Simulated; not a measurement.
ZnSe

```
Zn Se
1.0
     4.02612    0.00000    0.00000
     0.00000    4.02612    0.00000
     0.00000    0.00000    5.52864
Zn Se
2 2
Direct
  0.00000 0.00000 0.00000
  0.50000 0.50000 0.00000
  0.00000 0.50000 0.26817
  0.50000 0.00000 0.73183
```

Space group P4/nmm; a structure from a database of computed crystals, not necessarily the ambient phase; PAW files of the earlier set (soft_1).

Theory: DFT PBEsol, scalar-relativistic, plane waves, PAW.

In a PAW calculation such maps are meaningful between the atoms, not at the nuclei.

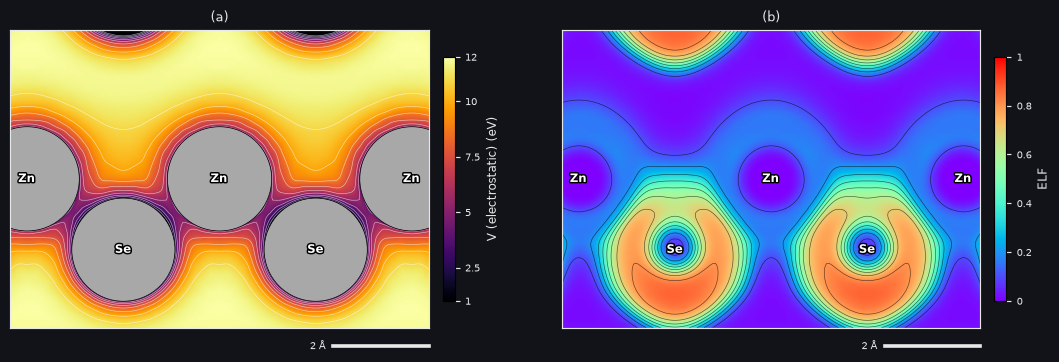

Figure 1. (a) electrostatic potential energy of an electron; (b) electron localisation function on the (010) plane of the conventional cell. Grey discs cover the atomic cores in the potential map.

What does the map show?

Answer. The section cuts through Zn and Se sites.
Zn–Se (2.50 Å): the ELF is about 0.55 at the midpoint.
Outside the cores the potential energy rises away from the atoms and is highest about 2.4 Å from the nearest atoms; its zero is arbitrary.

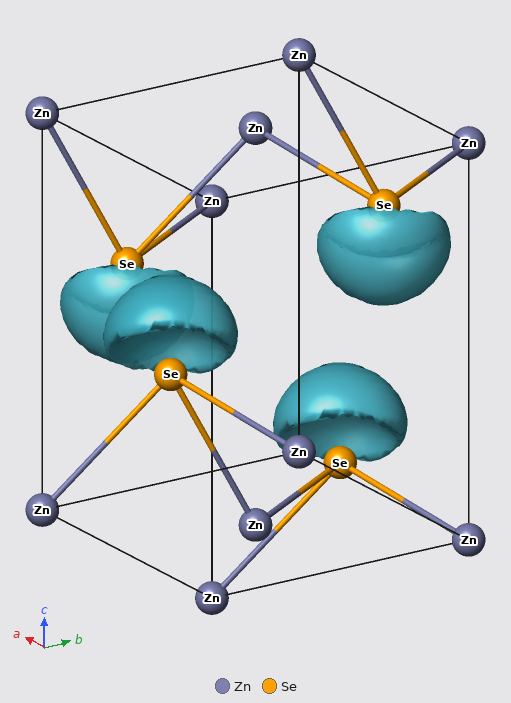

Figure 2. Isosurface of the ELF at 0.8 (cyan), seen at an oblique angle. Core shells and regions of very low density are left out. Sticks mark near contacts.

What do the ELF domains correspond to?

Answer. The ELF exceeds this value in two lobes on Se, pointing away from the bonds (lone pairs), counted in one cell of 4 atoms. Regions shared between cells count once.

Does the calculation give a band gap?

Answer. It is gapped, with a Kohn–Sham gap of 1.7 eV on the k-point mesh, an upper bound to the gap of this method.

Run time: a run of the PBEsol single point behind this (4 atoms in its input) needed 14 s of wall time on one thread of Intel Xeon Platinum 8375C (Ice Lake), with a peak memory of 0.53 GiB. The command was `dft run input.yaml --threads 1 --pin off --max-ram 2048MiB --backend cpu --events-out ev --progress --plain --runs-dir out`. The host was shared, and the program was a development build.
